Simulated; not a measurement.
## MgBr2 (model structure) sheet: optical absorption

Wanted: the polarisability per area and the absorbance of a MgBr2 (model structure) sheet. The structure is a model built here, which may or may not match a known phase.

Program: an electronic-structure code. Level of theory: DFT, PBE, plane-wave PAW, default files, scalar-relativistic, independent-particle optical response without local fields. Results are calculated unless marked as measured.

## Step 1: The structure

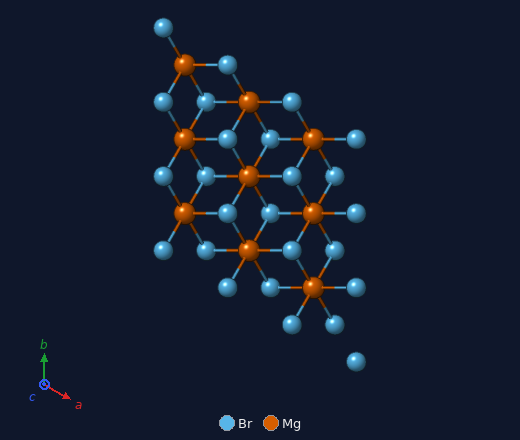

The starting structure, seen from above (bromine blue, magnesium orange). 3×3×1 cells are drawn. Bonds to atoms that aren't drawn are left out. Some periodic images of atoms are drawn too.

The cell holds 3 atoms: 2 Br and 1 Mg. Cell: a = 3.802 Å, b = 3.802 Å, c = 30.118 Å, α = 90.0°, β = 90.0°, γ = 120.0°. All I replaced by Br in a single layer of MgI2. Vacuum lies along c. The height across the vacuum is the one that the program set for its solve, not the one typed.

## Step 2: Relaxation

The structure was built or cut out here, so it is relaxed before any spectrum is computed.

This step: DFT, PBE, plane-wave PAW, default files, scalar-relativistic, relaxation.

Contents of input.yaml:

```yaml
crystal:
  lattice:
    - [3.80208115, 0.0, 0.0]
    - [-1.90104057, 3.29269886, 0.0]
    - [0.0, 0.0, 19.44]
  atoms:
    - { symbol: Br, position: [0.0, 0.0, 0.58125559] }
    - { symbol: Br, position: [0.66666667, 0.33333333, 0.41874441] }
    - { symbol: Mg, position: [0.33333333, 0.66666667, 0.5] }
  periodic: [true, true, false]
kpoints:
  mp_grid: { grid: [8, 8, 1] }
scf:
  occupations: { method: fermi_dirac, width: 0.05 }
hamiltonian:
  xc: pbe
  pseudopotentials: { kind: paw }
output:
  forces: true
  stress: true
relax:
  f_tol: 0.02
  max_steps: 50
  cell: {}
```

Command:

```sh
> dft run input.yaml --threads 4 --pin off --max-ram 8192MiB --backend cpu --events-out ev --progress --plain --runs-dir out
```

Numbers of over 12 decimals in the logs are rounded to 6 here.

Log:

```text
Warning: crystal.periodic: the lattice vector that does not repeat stood 0.000° off the slab's normal, 19.440 Å along it as the deck builds it. The run solves the slab on a vector along the normal, 30.118 Å long, with every atom where it was (on the deck's vector they left 16.28 Å outside them, and the widest stretch free of ions among them is 1.58 Å). A fractional position that the run reports is one of the run's ce [...]
crystal.periodic: the lattice vector that does not repeat stood 0.000° off the slab's normal, 19.440 Å along it as the deck builds it. The run solves the slab on a vector along the normal, 30.118 Å long, with every atom where it was (on the deck's vector they left 16.28 Å outside them, and the widest stretch free of ions among them is 1.58 Å). A fractional position that the run reports is one of the run's cell, which [...]
Engine: dft, x86_64-unknown-linux-gnu
Pseudopotentials: kind: paw
Pseudopotential: Br, paw, valence charge 7, recommended cutoff 420 eV (normal), Br.paw
Pseudopotential: Mg, paw, valence charge 10, recommended cutoff 420 eV (normal), Mg.paw
Functional definition: PBE
  parameter kappa = 0.804
  parameter beta = 0.066725
  exchange = pbe_x(kappa = kappa, mu = beta*pi^2/3)
  correlation = pbe_c(beta = beta)
Crystal: 3 atoms, lattice volume = 377.056 Å³
Basis set: ecut = 420 eV, 7385 PW (Γ), exchange–correlation on 54×54×432 points (8 copies of the dense FFT grid, shifted against one another)
Bands: 16, of which v1, the nominal top of the filled ones, is band 12 counted from 1 (11 counted from 0)
Symmetry: 12 space group operations
Space group: P-3m1 (ITA 164), of the structure as read, at distance tolerance 7.2e-5 Å
k-points: 10 of 64
Non-local potential: Br, projectors of the file, l = 0: 2, l = 1: 2, l = 2: 2
Non-local potential: Mg, projectors of the file, l = 0: 3, l = 1: 2, l = 2: 1
PAW form: soft (Blöchl's): semilocal exchange-correlation on the pseudo side does not see the compensation charge
PAW one-centre angular grid: Br, 110 points (default); XC on 64 Gauss nodes
PAW one-centre angular grid: Mg, 110 points (default); XC on 64 Gauss nodes
Initial density: superposition of atomic densities (neutral atoms: chi_scale 0, normalization atom), corrected by the library's trained network
Initial wavefunctions: pseudopotential atomic-orbital guess
Functional: x = pbe(κ = 0.804, μ = 0.219515), c = pbe(β = 0.066725)
SCF iter   1: F=—  HF=-7494.658561 eV  |F-HF|=—  |Δ(HF+E_count)|=         —  Δρ=3.52e-4  dr2=6.97e-4  ethr=1.77e-3  ⟨swp⟩=16.6  Hψ=1613  notcnv=0
preconditioner: auto → none  [insulator: Δε(μ)=4.671 eV  Ē_g=11.492 eV  σ=0.050 eV  W_gap=1.00  n_scr=16 (ndim 8)  ℏωp=7.6 eV  f_vac=0.764  D(μ)=0.00/eV (n_scr^D=0)  ε∞_Penn≈1.4]
SCF iter   2: F=—  HF=-7494.659592 eV  |F-HF|=—  |Δ(HF+E_count)|=   1.03e-3  Δρ=1.97e-4  dr2=3.36e-4  ethr=2.90e-6  ⟨swp⟩=3.4  Hψ=498  notcnv=0
SCF iter   3: F=—  HF=-7494.659646 eV  |F-HF|=—  |Δ(HF+E_count)|=   5.44e-5  Δρ=9.16e-5  dr2=5.65e-5  ethr=1.40e-6  ⟨swp⟩=2.5  Hψ=264  notcnv=0
SCF iter   4: F=—  HF=-7494.659759 eV  |F-HF|=—  |Δ(HF+E_count)|=   1.12e-4  Δρ=3.95e-5  dr2=6.33e-6  ethr=2.36e-7  ⟨swp⟩=2.8  Hψ=287  notcnv=0
SCF iter   5: F=—  HF=-7494.659787 eV  |F-HF|=—  |Δ(HF+E_count)|=   2.83e-5  Δρ=9.85e-6  dr2=2.88e-7  ethr=2.64e-8  ⟨swp⟩=2.9  Hψ=324  notcnv=0
SCF iter   6: F=-7494.659788 eV  HF=-7494.659788 eV  |F-HF|=5.29e-9  |Δ(HF+E_count)|=   1.31e-6  Δρ=1.59e-6  dr2=1.72e-8  ethr=4.17e-10  ⟨swp⟩=7.0  Hψ=737  notcnv=0
SCF 1 converged in 6 iterations: F = -7494.659788 eV  dr2 = 1.72e-8
  greatest PAW one-centre occupation: 1.000 electrons in one spin orbital (limit 2), on the Mg atom at site 2 (counted from 0), in its partial waves of l = 0
relax step   1: F+E_penalty+E_count = -7494.65978822 eV  Δ(F+E_penalty+E_count) = +0.000e0 eV  max|allowed force component| = 2.526e-1 eV/Å  Δτ_max = 0.0000 Å  P = +0.552 N/m  Ω = 377.056 Å³  fix = [c, alpha, beta]  reactions: c +0.000 N/m  (6 SCF iters, dr2 threshold 1.00e-7 eV, accepted)
Crystal: 3 atoms, lattice volume = 389.445 Å³
Basis set: ecut = 420 eV, 7661 PW (Γ), exchange–correlation on 54×54×432 points (8 copies of the dense FFT grid, shifted against one another)
Initial density: handed on by an earlier stage of this run
Initial wavefunctions: those handed on with the density
iter 1 solved again at ethr=9.87e-5 eV; its pass at ethr=3.10e-3 eV (dr2=2.37e-2 eV) is discarded
SCF iter   1: F=—  HF=-7494.675247 eV  |F-HF|=—  |Δ(HF+E_count)|=         —  Δρ=1.75e-3  dr2=2.46e-2  ethr=9.87e-5  ⟨swp⟩=2.4  Hψ=1425  notcnv=0
preconditioner: auto → none  [insulator: Δε(μ)=4.897 eV  Ē_g=11.636 eV  σ=0.050 eV  W_gap=1.00  n_scr=16 (ndim 8)  ℏωp=7.5 eV  f_vac=0.773  D(μ)=0.00/eV (n_scr^D=0)  ε∞_Penn≈1.4]
SCF iter   2: F=—  HF=-7494.669836 eV  |F-HF|=—  |Δ(HF+E_count)|=   5.41e-3  Δρ=7.91e-4  dr2=4.76e-3  ethr=9.87e-5  ⟨swp⟩=2.5  Hψ=263  notcnv=0
SCF iter   3: F=—  HF=-7494.668670 eV  |F-HF|=—  |Δ(HF+E_count)|=   1.17e-3  Δρ=4.01e-4  dr2=7.09e-4  ethr=1.98e-5  ⟨swp⟩=2.6  Hψ=259  notcnv=0
SCF iter   4: F=—  HF=-7494.668611 eV  |F-HF|=—  |Δ(HF+E_count)|=   5.88e-5  Δρ=1.42e-4  dr2=7.94e-5  ethr=2.95e-6  ⟨swp⟩=2.9  Hψ=274  notcnv=0
SCF iter   5: F=—  HF=-7494.668665 eV  |F-HF|=—  |Δ(HF+E_count)|=   5.37e-5  Δρ=3.36e-5  dr2=4.11e-6  ethr=3.31e-7  ⟨swp⟩=2.5  Hψ=233  notcnv=0
SCF iter   6: F=-7494.668666 eV  HF=-7494.668666 eV  |F-HF|=9.38e-8  |Δ(HF+E_count)|=   5.37e-7  Δρ=6.08e-6  dr2=1.67e-7  ethr=1.25e-9  ⟨swp⟩=5.5  Hψ=881  notcnv=0
SCF 2 converged in 6 iterations: F = -7494.668666 eV  dr2 = 1.67e-7
relax step   2: F+E_penalty+E_count = -7494.66866563 eV  Δ(F+E_penalty+E_count) = -8.877e-3 eV  max|allowed force component| = 3.206e-1 eV/Å  Δτ_max = 0.1194 Å  P = +0.780 N/m  Ω = 389.445 Å³  energy of the carried Pulay correction = -1.576e-4 eV  fix = [c, alpha, beta]  reactions: c +0.000 N/m  (6 SCF iters, dr2 threshold 3.00e-7 eV, accepted)
Crystal: 3 atoms, lattice volume = 387.460 Å³
Basis set: ecut = 420 eV, 7589 PW (Γ), exchange–correlation on 54×54×432 points (8 copies of the dense FFT grid, shifted against one another)
iter 1 solved again at ethr=1.83e-5 eV; its pass at ethr=3.10e-3 eV (dr2=4.40e-3 eV) is discarded
SCF iter   1: F=—  HF=-7494.685485 eV  |F-HF|=—  |Δ(HF+E_count)|=         —  Δρ=7.29e-4  dr2=4.67e-3  ethr=1.83e-5  ⟨swp⟩=3.1  Hψ=1287  notcnv=0
preconditioner: auto → none  [insulator: Δε(μ)=4.829 eV  Ē_g=11.558 eV  σ=0.050 eV  W_gap=1.00  n_scr=16 (ndim 8)  ℏωp=7.5 eV  f_vac=0.768  D(μ)=0.00/eV (n_scr^D=0)  ε∞_Penn≈1.4]
SCF iter   2: F=—  HF=-7494.684478 eV  |F-HF|=—  |Δ(HF+E_count)|=   1.01e-3  Δρ=3.42e-4  dr2=1.04e-3  ethr=1.83e-5  ⟨swp⟩=2.1  Hψ=257  notcnv=0
SCF iter   3: F=—  HF=-7494.684223 eV  |F-HF|=—  |Δ(HF+E_count)|=   2.55e-4  Δρ=1.77e-4  dr2=1.20e-4  ethr=4.33e-6  ⟨swp⟩=2.3  Hψ=231  notcnv=0
SCF iter   4: F=—  HF=-7494.684272 eV  |F-HF|=—  |Δ(HF+E_count)|=   4.95e-5  Δρ=4.58e-5  dr2=6.01e-6  ethr=5.02e-7  ⟨swp⟩=2.6  Hψ=256  notcnv=0
SCF iter   5: F=-7494.684273 eV  HF=-7494.684273 eV  |F-HF|=8.76e-8  |Δ(HF+E_count)|=   1.18e-6  Δρ=7.80e-6  dr2=2.74e-7  ethr=1.25e-9  ⟨swp⟩=6.0  Hψ=933  notcnv=0
SCF 3 converged in 5 iterations: F = -7494.684273 eV  dr2 = 2.74e-7
relax step   3: F+E_penalty+E_count = -7494.68427337 eV  Δ(F+E_penalty+E_count) = -1.561e-2 eV  max|allowed force component| = 4.126e-2 eV/Å  Δτ_max = 0.0500 Å  P = +0.389 N/m  Ω = 387.460 Å³  energy of the carried Pulay correction = -1.327e-4 eV  fix = [c, alpha, beta]  reactions: c +0.000 N/m  (5 SCF iters, dr2 threshold 3.00e-7 eV, accepted)
[...]
relax step   4: F+E_penalty+E_count = -7494.68570600 eV  Δ(F+E_penalty+E_count) = -1.433e-3 eV  max|allowed force component| = 1.058e-2 eV/Å  Δτ_max = 0.0012 Å  P = +0.206 N/m  Ω = 389.730 Å³  energy of the carried Pulay correction = -1.612e-4 eV  fix = [c, alpha, beta]  reactions: c +0.000 N/m  (4 SCF iters, dr2 threshold 2.19e-7 eV, accepted)
[...]
relax step   5: F+E_penalty+E_count = -7494.68633955 eV  Δ(F+E_penalty+E_count) = -6.336e-4 eV  max|allowed force component| = 1.987e-3 eV/Å  Δτ_max = 0.0035 Å  P = +0.007 N/m  Ω = 392.936 Å³  energy of the carried Pulay correction = -2.011e-4 eV  fix = [c, alpha, beta]  reactions: c +0.000 N/m  (5 SCF iters, dr2 threshold 6.12e-8 eV, accepted)
Initial wavefunctions: pseudopotential atomic-orbital guess (no wavefunctions were taken with the density)
iter 1 solved again at ethr=2.75e-6 eV; its pass at ethr=3.10e-3 eV (dr2=6.60e-4 eV) is discarded
SCF iter   1: F=—  HF=-7494.686297 eV  |F-HF|=—  |Δ(HF+E_count)|=         —  Δρ=1.82e-5  dr2=7.22e-8  ethr=2.75e-6  ⟨swp⟩=4.0  Hψ=2089  notcnv=0
eigensolver tolerance schedule: the retry pair's looser diagonalisation over-reported the residual by 9140.54 of it (diagonalisation noise at an unbounded share of the residual, at the tolerance the schedule requests for it); recorded, not acted on — ethr = c·dr2/N_el stays at c = 1.0e-1
preconditioner: auto → none  [insulator: Δε(μ)=4.767 eV  Ē_g=11.503 eV  σ=0.050 eV  W_gap=1.00  n_scr=16 (ndim 8)  ℏωp=7.5 eV  f_vac=0.769  D(μ)=0.00/eV (n_scr^D=0)  ε∞_Penn≈1.4]
SCF iter   2: F=—  HF=-7494.686456 eV  |F-HF|=—  |Δ(HF+E_count)|=   1.60e-4  Δρ=9.25e-6  dr2=1.98e-8  ethr=3.01e-10  ⟨swp⟩=5.4  Hψ=559  notcnv=0
SCF iter   3: F=—  HF=-7494.686509 eV  |F-HF|=—  |Δ(HF+E_count)|=   5.25e-5  Δρ=1.52e-6  dr2=3.92e-9  ethr=8.25e-11  ⟨swp⟩=3.5  Hψ=338  notcnv=0
SCF iter   4: F=—  HF=-7494.686513 eV  |F-HF|=—  |Δ(HF+E_count)|=   3.82e-6  Δρ=3.50e-7  dr2=7.46e-10  ethr=1.63e-11  ⟨swp⟩=3.6  Hψ=281  notcnv=0
SCF iter   5: F=—  HF=-7494.686513 eV  |F-HF|=—  |Δ(HF+E_count)|=   1.94e-7  Δρ=1.77e-7  dr2=4.49e-11  ethr=3.11e-12  ⟨swp⟩=2.8  Hψ=247  notcnv=0
SCF iter   6: F=-7494.686513 eV  HF=-7494.686513 eV  |F-HF|=5.94e-9  |Δ(HF+E_count)|=   5.06e-8  Δρ=6.34e-8  dr2=4.96e-12  ethr=1.00e-12  ⟨swp⟩=8.9  Hψ=909  notcnv=0
SCF 6 converged in 6 iterations: F = -7494.686513 eV  dr2 = 4.96e-12
relax step   6: F+E_penalty+E_count = -7494.68651295 eV  Δ(F+E_penalty+E_count) = -1.734e-4 eV  max|allowed force component| = 2.062e-3 eV/Å  Δτ_max = 0.0000 Å  P = +0.005 N/m  Ω = 392.936 Å³  fix = [c, alpha, beta]  reactions: c +0.000 N/m  stress off target by 5.18e-3 N/m on what of the cell is left free  SCF on the basis re-selected at this cell (its energy is not comparable with the rows above)  (6 SCF iters)
basis re-selected at this cell: Δ(F+E_penalty+E_count) = -1.734e-4 eV, ΔP = -0.002 N/m vs the last step (what re-selecting the basis moved, of the pressure what is left beyond the Pulay correction that the steps carried, after the strain that the cell walked since its last selection, with what the two solves' SCF thresholds leave and, on support functions, any second-order correction that the steps lacked; it is no m [...]
SCF converged after 6 iterations
Free energy (F): -7494.686513 eV
Harris-Foulkes:  -7494.686513 eV  (|F-HF|=5.94e-9)
Internal energy: -7494.686513 eV  (E = F + TS)
E sigma→0 (E₀):  -7494.686513 eV
Fermi energy:    -4.992889 eV
--- Per-component energies (eV) ---
  E_band       = -639.884565
  E_kinetic    = 343.255850
  E_local      = -26372.038746  (includes V_loc(G=0)·N_el)
  E_nonlocal   = 235.970320
  E_hartree    = 12725.233018
  E_xc         = -558.429286
  E_vxc        = -245.090335  (∫ρ·V_xc dr)
  E_paw        = -4786.291103  (= ΣΔE_a)
  E_vpaw       = -52.447755  (= ΣTr[D̂ρ^β])
  E_aug_tail   = -0.000006  (compensation charges beyond the density's cutoff)
  E_ewald      = 10917.613440
  E_smearing   = -0.000000  (= −TS)
  E_closure    = -0.000000  (closes the sum)
  Σ components = -7494.686513   (vs F -7494.686513, Δ=0.00e0)
--- Forces (eV/Å), atoms counted from 1 ---
  atom   1  Br    -0.00000000    -0.00000000    -0.00206194
  atom   2  Br     0.00000000     0.00000000     0.00206194
  atom   3  Mg     0.00000000     0.00000000     0.00000000
  max |Σ_I F_I| component: 9.25e-18 eV/Å
--- 2D stress c σ (N/m, compression-positive) ---
        0.005178       0.000000      -0.000000
        0.000000       0.005178      -0.000000
       -0.000000      -0.000000       0.000000
  P = ½ c Tr σ = 0.0052 N/m
--- Relaxed structure (5 steps of the walk, 5 accepted, 1 SCFs on fresh bases) ---
  F+E_penalty+E_count = -7494.68651295 eV   max|allowed force component| = 2.062e-3 eV/Å   (the final SCF, on the basis selected at the relaxed cell)
  cell:  # Å, volume = 392.9363 Å³
    - [3.881321, -2.946914735852809e-9, 0]
    - [-1.940661, 3.361323, 0]
    - [0, 0, 30.118435]
  atoms:
    - { symbol: Br, position: [-1.6100783345690293e-18, -8.050391667551699e-19, 0.372794] }
    - { symbol: Br, position: [0.666667, 0.333333, 0.272658] }
    - { symbol: Mg, position: [0.333333, 0.666667, 0.322726] }
```

Run time: 4.7 s. Hardware: 4 threads of Intel Xeon Platinum 8559C (Emerald Rapids), shared host; peak memory 0.64 GiB; 16 s of CPU time.

With the open boundary the program solves in a cell lengthened to 30.1 Å along the normal; volumes below are of that cell.

The steps of the relaxation:

| step | energy less that of the first step (eV) | largest force component (eV/Å) | volume (Å³) |
| --- | --- | --- | --- |
| 1 | 0.0000 | 0.2526 | 377.06 |
| 2 | -0.0089 | 0.3206 | 389.44 |
| 3 | -0.0245 | 0.0413 | 387.46 |
| 4 | -0.0259 | 0.0106 | 389.73 |
| 5 | -0.0266 | 0.0020 | 392.94 |
| 6* | -0.0267 | 0.0021 | 392.94 |

Relaxation steps marked * repeat the geometry before them on a plane-wave basis chosen anew for their cell, so energy and pressure can jump there.

The run keeps the 12 symmetry operations that it works with, so distortions that break them were not tested.

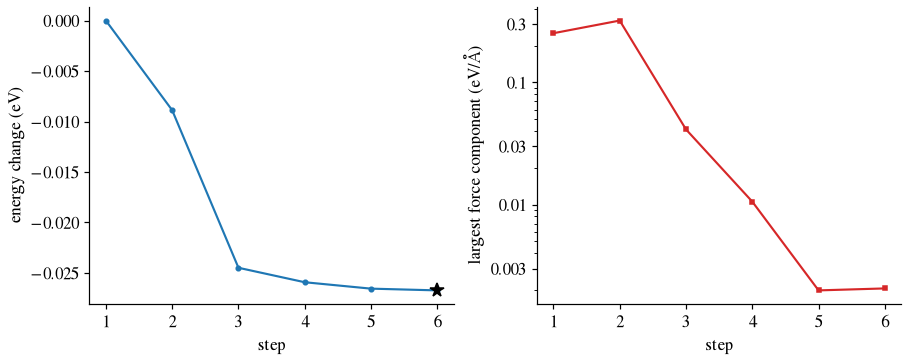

Energy and largest force along the relaxation. Stars mark steps on a basis chosen anew.

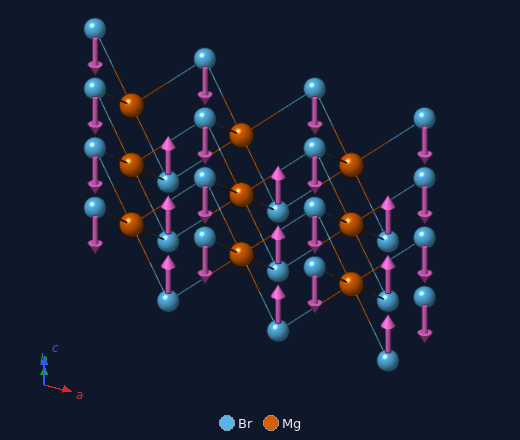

Displacements in the relaxation, exaggerated, measured against the changing cell; the longest in the cell stands for 0.07 Å. Bonds to atoms that aren't drawn are left out. 3×3×1 cells are drawn. Some periodic images of atoms are drawn too.

| cell as run | before | after | change |
| --- | --- | --- | --- |
| a (Å) | 3.802 | 3.881 | +2.1 % |
| b (Å) | 3.802 | 3.881 | +2.1 % |

The atoms that moved most (Å, along periodic axes as changes of fractional coordinates times the final cell, across vacuum about the mean position):

| atom | dx | dy | dz | length |
| --- | --- | --- | --- | --- |
| Br2 | 0.000 | 0.000 | 0.072 | 0.072 |
| Br1 | 0.000 | 0.000 | -0.072 | 0.072 |

Final coordinates:

```
Br Mg
1.0
     3.88132    0.00000    0.00000
    -1.94066    3.36132    0.00000
     0.00000    0.00000   30.11843
Br Mg
2 1
Direct
  0.00000 0.00000 0.37279
  0.66667 0.33333 0.27266
  0.33333 0.66667 0.32273
```

The relaxation ends with a largest force component of 0.0021 eV/Å.

## Step 3: Ground state and bands

First the ground state: is it a metal or has it a gap?

This step: DFT, PBE, plane-wave PAW, default files, scalar-relativistic, ground state.

The cell differs from the one that the last finished run ended in (c 30.118 → 18.020 Å).

Contents of input.yaml:

```yaml
crystal:
  lattice:
    - [3.8813211263, -2.9e-09, 0.0]
    - [-1.9406605606, 3.3613226971, 0.0]
    - [0.0, 0.0, 18.02]
  atoms:
    - { symbol: Br, position: [0.0, 0.0, 0.5836837474] }
    - { symbol: Br, position: [0.6666666667, 0.3333333333, 0.4163162526] }
    - { symbol: Mg, position: [0.3333333333, 0.6666666667, 0.5] }
kpoints:
  mp_grid: { grid: [8, 8, 1] }
  band_path:
    path:
      - [0.0, 0.0, 0.0]
      - [0.5, 0.0, 0.0]
      - [0.33333333, 0.33333333, 0.0]
      - [0.0, 0.0, 0.0]
    npoints: 20
scf:
  occupations: { method: fermi_dirac, width: 0.05 }
  n_extra_bands: 7
hamiltonian:
  xc: pbe
  pseudopotentials: { kind: paw }
output:
  forces: true
  stress: true
  populations: true
  write_bands: true
```

Log:

```text
[...]
Crystal: 3 atoms, lattice volume = 235.096 Å³
Basis set: ecut = 420 eV, 4645 PW (Γ), exchange–correlation on 54×54×250 points (8 copies of the dense FFT grid, shifted against one another)
Bands: 19, of which v1, the nominal top of the filled ones, is band 12 counted from 1 (11 counted from 0)
Symmetry: 12 space group operations
[...]
k-points: 10 of 64
[...]
SCF iter   1: F=—  HF=-7494.684753 eV  |F-HF|=—  |Δ(HF+E_count)|=         —  Δρ=3.95e-4  dr2=5.49e-4  ethr=1.77e-3  ⟨swp⟩=10.2  Hψ=1339  notcnv=0  defer=1
[...]
SCF iter   7: F=-7494.686511 eV  HF=-7494.686511 eV  |F-HF|=1.22e-10  |Δ(HF+E_count)|=   7.63e-9  Δρ=4.50e-7  dr2=6.49e-10  ethr=1.85e-10  ⟨swp⟩=5.6  Hψ=784  notcnv=0
SCF 1 converged in 7 iterations: F = -7494.686511 eV  dr2 = 6.49e-10
[...]
NSCF: frozen V_eff on 61 k-points
SCF converged after 7 iterations
an eigenvalue changed by more than its tolerance at an iteration that met the thresholds in force, so the SCF went on 1 time: the last check found none over its tolerance
Free energy (F): -7494.686511 eV
[...]
Internal energy: -7494.686511 eV  (E = F + TS)
E sigma→0 (E₀):  -7494.686511 eV
Fermi energy:    -1.622861 eV
[...]
--- Forces (eV/Å), atoms counted from 1 ---
  atom   1  Br     0.00000000     0.00000000    -0.00205425
  atom   2  Br     0.00000000     0.00000000     0.00205425
  atom   3  Mg     0.00000000     0.00000000     0.00000000
  max |Σ_I F_I| component: 1.85e-17 eV/Å
--- Stress (GPa, compression-positive) ---
        0.002916      -0.000000      -0.000000
       -0.000000       0.002916      -0.000000
        0.000000       0.000000      -0.004246
  P = ⅓ Tr σ = 0.0005 GPa (0.005 kbar)
--- Band table (eV; the first three rows and the last of 10) ---
  k-point 0: bands = [... 8 lower, -4.3607, -4.3607, -4.0465, -4.0465, 0.7205, 1.9747, 3.1270, 3.1331, ... 3 higher]
  k-point 1: bands = [... 8 lower, -4.4993, -4.4779, -4.3174, -4.0884, 1.2587, 2.5098, 3.2524, 3.2940, ... 3 higher]
  k-point 2: bands = [... 8 lower, -5.1117, -4.7750, -4.3411, -4.2214, 1.9575, 2.7048, 3.5330, 3.8925, ... 3 higher]
  k-point 9: bands = [... 8 lower, -6.0692, -5.5009, -4.6844, -4.5193, 2.2352, 4.0107, 4.1386, 4.9489, ... 3 higher]
--- Löwdin populations: 3 sites ---
  site symbol       q [e]
     0     Br      7.6135
     1     Br      7.6135
     2     Mg      8.5903
  spilling = 0.007615 (of n_electrons = 24.000000)
```

Run time: 1.6 s. Hardware: 4 threads; peak memory 0.53 GiB; 5.6 s of CPU time.

Read-outs, printed or worked out from the files:

- free energy: -7494.6865 eV
- Fermi energy: -1.623 eV
- gap by band count: 4.767 eV
- electrons: 24
- symmetry operations: 12
- gap on the k-mesh: 4.767 eV
- gap on the path: 4.767 eV
- least direct gap on the path: 4.767 eV

There is a gap, 4.77 eV on the path, so no carriers' term is needed.

The electronic bands at the labelled points (eV, zero at the Fermi level; v1 is the highest filled band, c1 the lowest empty one):

| point | v4 | v3 | v2 | v1 | c1 | c2 | c3 | c4 |
| --- | --- | --- | --- | --- | --- | --- | --- | --- |
| Γ | -2.74 | -2.74 | -2.42 | -2.42 | 2.34 | 3.60 | 4.75 | 4.76 |
| M | -3.51 | -3.47 | -2.93 | -2.80 | 3.01 | 4.39 | 5.02 | 6.27 |
| K | -4.64 | -4.03 | -2.98 | -2.98 | 3.93 | 5.76 | 5.76 | 7.04 |
| Γ | -2.74 | -2.74 | -2.42 | -2.42 | 2.34 | 3.60 | 4.75 | 4.76 |

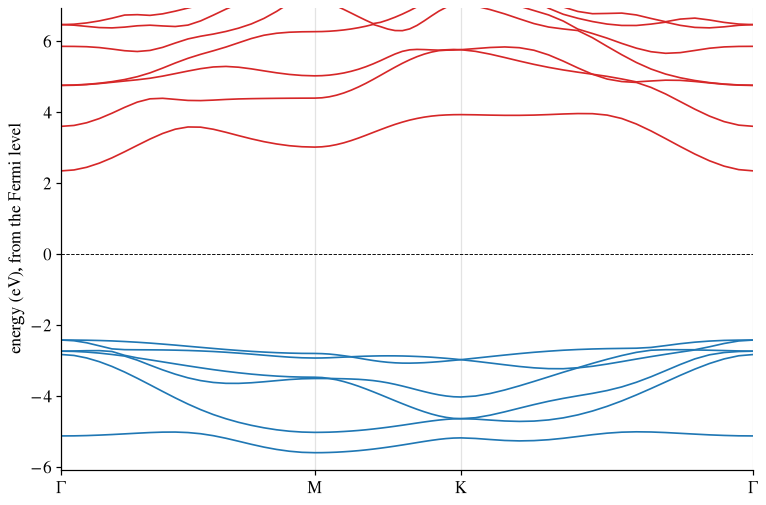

Electronic bands along the path; lines of filled and empty bands in two colours.

(Continued in part 2 of 2.)

[Logs are printed without paths, hosts, clocks, repeated set-up lines and the standing remarks that a program may print on its own settings, such as how far it seeks lower states.]

[Hosts, paths, dates, database ids (printed as entryN), source tags and the programs' standing remarks are cut or masked in the printed files.]
